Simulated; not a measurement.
# C₂H₇NSi: a spread of methods and bases, part 2 of 2

Gaussian basis; the settings change from run to run. Earlier steps stand in the parts before.

### Step 7. r2SCANh/6-31G

Options: D3(BJ) dispersion.

Input file in.yaml:

```yaml
crystal:
  periodic: [false, false, false]
  atoms:
    - {symbol: C, position_ang: [-0.801511, 1.355916, 0.164024]}
    - {symbol: C, position_ang: [-1.092584, -0.002382, -0.388702]}
    - {symbol: N, position_ang: [-0.334642, -1.004945, -0.450069]}
    - {symbol: Si, position_ang: [1.301095, -1.266389, 0.046656]}
    - {symbol: H, position_ang: [-0.951682, 2.109230, -0.615932]}
    - {symbol: H, position_ang: [-1.515234, 1.588892, 0.960650]}
    - {symbol: H, position_ang: [0.212735, 1.438076, 0.553604]}
    - {symbol: H, position_ang: [-2.113291, -0.110549, -0.788198]}
    - {symbol: H, position_ang: [2.009570, -0.112136, 0.680631]}
    - {symbol: H, position_ang: [2.064439, -1.665931, -1.161970]}
    - {symbol: H, position_ang: [1.286605, -2.386882, 1.020004]}
basis:
  gaussian: {orbitals: 6-31G}
hamiltonian: {xc: {name: r2SCANh}, dispersion: d3bj}
```

Run with:

```
> dft run in.yaml --threads 2 --pin off --events-out ev --progress --plain --max-ram 4352MiB
```

The program printed (excerpt; [...] marks lines left out):

```text
Warning: the engine holds no damping parameters fitted to this dispersion correction and functional, so the run takes those fitted to r2scanh beside the three-body term, which d3bj leaves out (hamiltonian.dispersion, under Limitations)
Functional definition: r2SCANh
  name "r2SCANh"
  cite "Bursch, Neugebauer, Ehlert & Grimme, J. Chem. Phys. 156, 134105 (2022) doi:10.1063/5.0086040"
  cite "Furness, Kaplan, Ning, Perdew & Sun, J. Phys. Chem. Lett. 11, 8208 (2020) doi:10.1021/acs.jpclett.0c02405"
  cite "Furness, Kaplan, Ning, Perdew & Sun, J. Phys. Chem. Lett. 11, 9248 (2020) doi:10.1021/acs.jpclett.0c03077"
  parent r2scan
[...]
750 factors; integrals over basis functions are off by at most 2.3e-4 eV
[...]
mean field -11549.31953746 eV, -424.4296645916 hartree, gradient 1.4e-5 eV, S^2 0.000000; 0 other end points of the search recorded, 0 dependent functions left out
reference -11549.31954582 eV, -424.4296648990 hartree; 20, 20 occupied and 34, 34 virtual orbitals, 750 factors
Total energy: -11549.38247010 eV, -424.4319773234 hartree
```

It took 1.5 s on 2 threads of Intel Xeon at 2.80GHz, shared host.

### Step 8. r2SCAN50/cc-pVTZ

Options: charge -1, multiplicity 2, a grid of angular degree 23, the search for lower states set to light.

Edit in.yaml of step 7 so:

```diff
@@ -15,3 +15,7 @@
 basis:
-  gaussian: {orbitals: 6-31G}
-hamiltonian: {xc: {name: r2SCANh}, dispersion: d3bj}
+  gaussian: {orbitals: cc-pVTZ, final_grid: {core_spheres: 8, valence_spheres: 7, degree: 23}}
+total_charge: -1
+magnetization: {spin_polarized: true, initial_magnetization: 1}
+hamiltonian: {xc: {name: r2SCAN50}}
+scf: {lower_state_search: light}
+output: {forces: true}
```

Launched as before.

The program printed (excerpt; [...] marks lines left out):

```text
Functional definition: r2SCAN50
  name "r2SCAN50"
  cite "Bursch, Neugebauer, Ehlert & Grimme, J. Chem. Phys. 156, 134105 (2022) doi:10.1063/5.0086040"
  cite "Furness, Kaplan, Ning, Perdew & Sun, J. Phys. Chem. Lett. 11, 8208 (2020) doi:10.1021/acs.jpclett.0c02405"
  cite "Furness, Kaplan, Ning, Perdew & Sun, J. Phys. Chem. Lett. 11, 9248 (2020) doi:10.1021/acs.jpclett.0c03077"
  parent r2scan
[...]
1327 factors; their error is unknown
[...]
mean field -11551.85173926 eV, -424.5227212915 hartree, gradient 2.0e-5 eV, S^2 0.758173; 0 other end points of the search recorded, 0 dependent functions left out
[...]
reference -11551.85174711 eV, -424.5227215798 hartree; 21, 20 occupied and 201, 202 virtual orbitals, 1327 factors
Total energy: -11551.85174711 eV, -424.5227215798 hartree
Atom 0 at    -0.801511     1.355916     0.164024 Å, force    -0.431417    -0.268216    -0.245204 eV/Å
Atom 1 at    -1.092584    -0.002382    -0.388702 Å, force    -3.700143     3.797915    -0.059554 eV/Å
Atom 2 at    -0.334642    -1.004945    -0.450069 Å, force     5.751330    -4.304770     0.625643 eV/Å
Atom 3 at     1.301095    -1.266389     0.046656 Å, force    -3.679587     0.576707    -1.121228 eV/Å
Atom 4 at    -0.951682     2.109230    -0.615932 Å, force     0.200017     0.289535     0.181830 eV/Å
Atom 5 at    -1.515234     1.588892     0.960650 Å, force     0.207762     0.295502     0.157189 eV/Å
Atom 6 at     0.212735     1.438076     0.553604 Å, force    -0.198185     0.010677    -0.066892 eV/Å
Atom 7 at    -2.113291    -0.110549    -0.788198 Å, force     0.144922     0.214718     0.122447 eV/Å
Atom 8 at     2.009570    -0.112136     0.680631 Å, force     0.387090    -0.047514     0.122251 eV/Å
Atom 9 at     2.064439    -1.665931    -1.161970 Å, force     0.685274    -0.257967     0.068035 eV/Å
Atom 10 at     1.286605    -2.386882     1.020004 Å, force     0.632937    -0.306586     0.215483 eV/Å
Dipole moment:     0.225727     0.325796     0.188204 e Å
```

Wall time 7.5 s (2 threads of Intel Xeon at 2.80GHz, shared host); peak memory 0.66 GiB.

Largest force 7.211 eV/Å, ⟨S²⟩ 0.758.

### Step 9. PBE0-DH/STO-3G

This run has density fitting with cc-pVTZ-jkfit, the search for lower states set to light.

Edit in.yaml of step 8 so:

```diff
@@ -15,7 +15,4 @@
 basis:
-  gaussian: {orbitals: cc-pVTZ, final_grid: {core_spheres: 8, valence_spheres: 7, degree: 23}}
-total_charge: -1
-magnetization: {spin_polarized: true, initial_magnetization: 1}
-hamiltonian: {xc: {name: r2SCAN50}}
+  gaussian: {orbitals: STO-3G, fitting: {mean_field: cc-pVTZ-jkfit}}
+hamiltonian: {xc: {name: PBE0-DH}}
 scf: {lower_state_search: light}
-output: {forces: true}
```

The command is unchanged.

The program printed (excerpt; [...] marks lines left out):

```text
Functional definition: PBE0-DH
  name "PBE0-DH"
  cite "Brémond & Adamo, J. Chem. Phys. 135, 024106 (2011) doi:10.1063/1.3604569"
  cite "Perdew, Burke & Ernzerhof, Phys. Rev. Lett. 77, 3865 (1996) doi:10.1103/PhysRevLett.77.3865"
[...]
568 factors; integrals over basis functions are off by at most 8.5e-4 eV
[...]
mean field -11408.44206667 eV, -419.2525130305 hartree, gradient 5.9e-6 eV, S^2 0.000000; 0 other end points of the search recorded, 0 dependent functions left out
8 core orbitals not correlated: weight in the atoms' cores, before any rotation towards them, 1.000 or more for the frozen orbitals, at most 0.000 for the correlated occupied ones
reference -11408.44207818 eV, -419.2525134533 hartree; 12, 12 occupied and 11, 11 virtual orbitals, 568 factors
second order -7.48638441 eV of doubles, -0.00000000 eV of singles
Total energy: -11409.37787623 eV, -419.2869033973 hartree
```

Wall time 0.7 s (2 threads of Intel Xeon at 2.80GHz, shared host).

### Step 10. HSE06/cc-pVTZ-DK

Options: unrestricted orbitals, atoms shaken by 0.03 Å.

Input file in.yaml:

```yaml
crystal:
  periodic: [false, false, false]
  atoms:
    - {symbol: C, position_ang: [-0.800846, 1.386806, 0.172567]}
    - {symbol: C, position_ang: [-1.113795, 0.003345, -0.412881]}
    - {symbol: N, position_ang: [-0.328537, -0.997351, -0.431052]}
    - {symbol: Si, position_ang: [1.300449, -1.268660, 0.086880]}
    - {symbol: H, position_ang: [-0.952972, 2.100069, -0.665922]}
    - {symbol: H, position_ang: [-1.487607, 1.565616, 0.940668]}
    - {symbol: H, position_ang: [0.171549, 1.453065, 0.573742]}
    - {symbol: H, position_ang: [-2.066311, -0.084470, -0.774612]}
    - {symbol: H, position_ang: [1.970054, -0.129688, 0.727118]}
    - {symbol: H, position_ang: [2.063242, -1.693544, -1.135861]}
    - {symbol: H, position_ang: [1.290668, -2.380189, 1.015405]}
basis:
  gaussian: {orbitals: cc-pVTZ-DK}
magnetization: {spin_polarized: true, initial_magnetization: 0}
hamiltonian: {xc: {name: HSE06}}
output: {forces: true}
```

Launched as before.

The program printed (excerpt; [...] marks lines left out):

```text
Functional definition: HSE06
  name "HSE06"
  cite "Heyd, Scuseria & Ernzerhof, J. Chem. Phys. 118, 8207 (2003) doi:10.1063/1.1564060"
  cite "Krukau, Vydrov, Izmaylov & Scuseria, J. Chem. Phys. 125, 224106 (2006) doi:10.1063/1.2404663"
  cite "Heyd & Scuseria, J. Chem. Phys. 120, 7274 (2004) doi:10.1063/1.1668634"
  cite "Ernzerhof & Perdew, J. Chem. Phys. 109, 3313 (1998) doi:10.1063/1.476928"
  cite "Perdew, Burke & Ernzerhof, Phys. Rev. Lett. 77, 3865 (1996) doi:10.1103/PhysRevLett.77.3865"
  parent pbe
[...]
  # The whole range is PBE's own exchange, as in plane waves. The composition of these papers is wPBEh.
[...]
1231 factors; their error is unknown
117 factors; integrals over basis functions are off by at most 9.4e-7 eV
[...]
Atom 1 at    -1.113795     0.003345    -0.412881 Å, force     4.015571     0.343983     1.924775 eV/Å
Atom 2 at    -0.328537    -0.997351    -0.431052 Å, force    -0.932551     0.430657    -0.262525 eV/Å
Atom 3 at     1.300449    -1.268660     0.086880 Å, force    -0.149174     0.099557    -0.932112 eV/Å
Atom 4 at    -0.952972     2.100069    -0.665922 Å, force     0.098545    -0.046867     0.688236 eV/Å
Atom 5 at    -1.487607     1.565616     0.940668 Å, force    -1.300601     0.590203     1.148327 eV/Å
Atom 6 at     0.171549     1.453065     0.573742 Å, force     1.246056     0.075080     0.258553 eV/Å
Atom 7 at    -2.066311    -0.084470    -0.774612 Å, force    -2.694174    -0.409324    -1.185080 eV/Å
Atom 8 at     1.970054    -0.129688     0.727118 Å, force     0.322991     0.385341     0.201261 eV/Å
Atom 9 at     2.063242    -1.693544    -1.135861 Å, force    -0.071933     0.158969     0.214494 eV/Å
Atom 10 at     1.290668    -2.380189     1.015405 Å, force    -0.054110    -0.543596     0.515301 eV/Å
Dipole moment:    -0.164677     0.396064     0.090735 e Å
```

It took 7.5 s on 2 threads of Intel Xeon at 2.80GHz, shared host; peak memory 0.7 GiB.

Largest force 4.466 eV/Å, dipole 2.11 D, ⟨S²⟩ 0.000.

### Step 11. All runs side by side

```csv
level,charge,multiplicity,geometry,functions,energy (eV),time
PBE/6-31G*,0,1,shaken,78,-11545.562,0.95 s
revPBE/cc-pVDZ,1,2,scaled,95,-11536.058,10 s
B97/def2-TZVPD,-1,2,shaken,217,-11552.562,66 s
wB97X/aug-cc-pVDZ,0,1,relaxed,159,-11570.767,9.5 s
r2SCANh/cc-pVTZ-DK,-1,2,relaxed,222,-11570.690,15 s
r2SCANh/6-31G,0,1,relaxed,54,-11549.382,1.5 s
r2SCAN50/cc-pVTZ,-1,2,relaxed,222,-11551.852,7.5 s
PBE0-DH/STO-3G,0,1,relaxed,31,-11409.378,0.7 s
HSE06/cc-pVTZ-DK,0,1,shaken,222,-11566.686,7.5 s
```

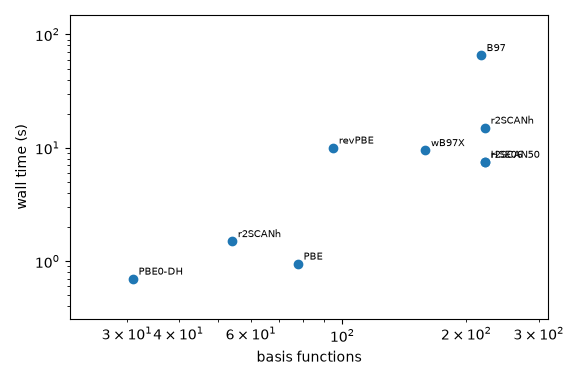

Wall time against the number of basis functions (shared host).

### Step 12. What came out

What follows sums up all 2 parts.

| quantity | value |
| --- | --- |
| runs | 9 |
| quickest | PBE0-DH/STO-3G, 0.7 s |
| slowest | B97/def2-TZVPD, 66 s |
| spread of total energies, same state and geometry | 161.4 eV |

In words: B97/def2-TZVPD took 94 times as long as PBE0-DH/STO-3G. The jobs differ in tasks and options as well as level. The totals spread over 161 eV; they can't be compared across methods or bases. Some of these runs are scalar-relativistic and others not, which shifts the totals of all-electron atoms past neon by eV; core potentials, where a basis has them, take the core out of the total altogether. At the PBE0-D4/def2-TZVP geometry and in the same state, runs without warnings or point charges leave forces up to 0.73 eV/Å (wB97X/aug-cc-pVDZ), against 4.5 eV/Å where the atoms were moved.
